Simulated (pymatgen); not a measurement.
# FeAgO₂: X-ray and neutron lines compared

FeAgO₂, hexagonal, space group P6₃/mmc (No. 194), a = 3.039 Å and c = 12.395 Å. The two patterns below are simulations from the same structure, for Cu Kα₁ radiation (1.5406 Å) and neutrons of 1.622 Å (without magnetic scattering). The axis Q = 4π sin θ/λ doesn’t depend on the wavelength, so lines of the same planes stand at the same place.

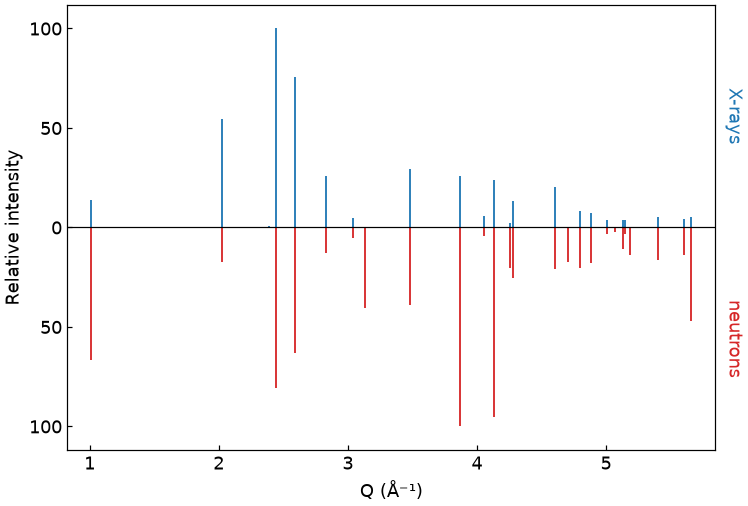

In the range that both cover, (101) (d = 2.575 Å) is the strongest line with X-rays and (106) (d = 1.625 Å) with neutrons. (106) goes from 26 % with X-rays to 100 % with neutrons. (004) goes from 55 % with X-rays to 18 % with neutrons. X-rays scatter from electrons, so Ag with 47 of them outweighs O with 8, and the atoms' scattering falls off towards high Q. Neutrons scatter from nuclei, without such a fall-off, and with scattering lengths that have nothing to do with the number of electrons: 5.9 fm for Ag, 9.4 fm for Fe and 5.8 fm for O. The X-ray pattern was computed with B factors of 0.9 to 1.9 Å², the neutron pattern with B factors of 0.8 to 1.2 Å². Both patterns are scaled to their strongest line in the range shown; lines under about 1 % are missing.

Run times and hardware (pymatgen, FeAgO2), all on 1 thread of Arm Neoverse V1, shared host:

| run | wall time |
| --- | --- |
| X-ray powder pattern | 1.6 s |
| neutron powder pattern | 1.6 s |
